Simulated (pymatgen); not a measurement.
# CaRhO₃: X-ray powder diffraction

CaRhO₃ is orthorhombic, space group Cmcm (No. 63). The X-ray powder pattern was calculated from the crystal structure from 0° to 30° for Mo Kα radiation (0.7107 Å) (kinematic theory, neutral, spherical atoms, the atoms at rest). Lines under 0.5 % of the strongest are left out.

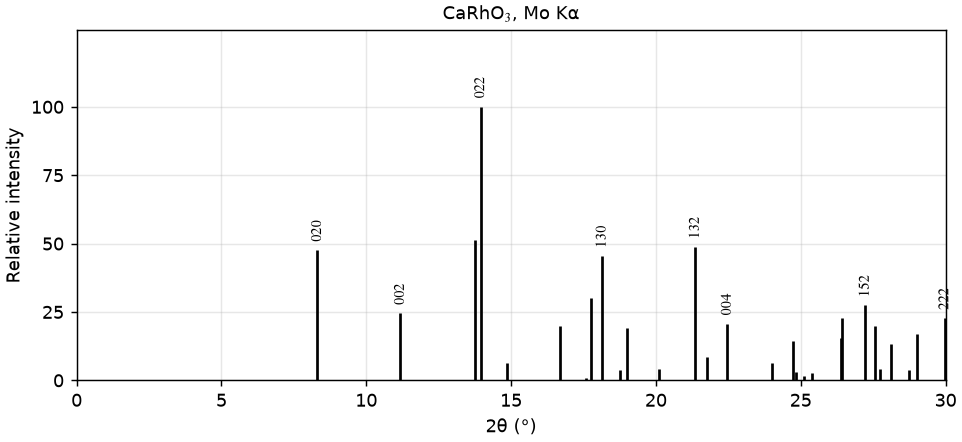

## Exercises

1. What d belongs to the highest line, at 2θ = 13.95°?
2. Where would the line at 18.14° stand with Co Kα radiation (1.79026 Å)?

## Answers

1. d = λ / (2 sin θ) = 0.7107 / (2 × sin 6.975°) = 2.926 Å; the planes are (022).
2. The spacing stays at 2.254 Å, so sin θ = 1.79026 / (2 × 2.254) = 0.3971 and 2θ = 46.8°.

Run time: 1.5 s on 1 thread of Arm Neoverse V1, shared host (pymatgen, X-ray powder pattern, CaRhO3).
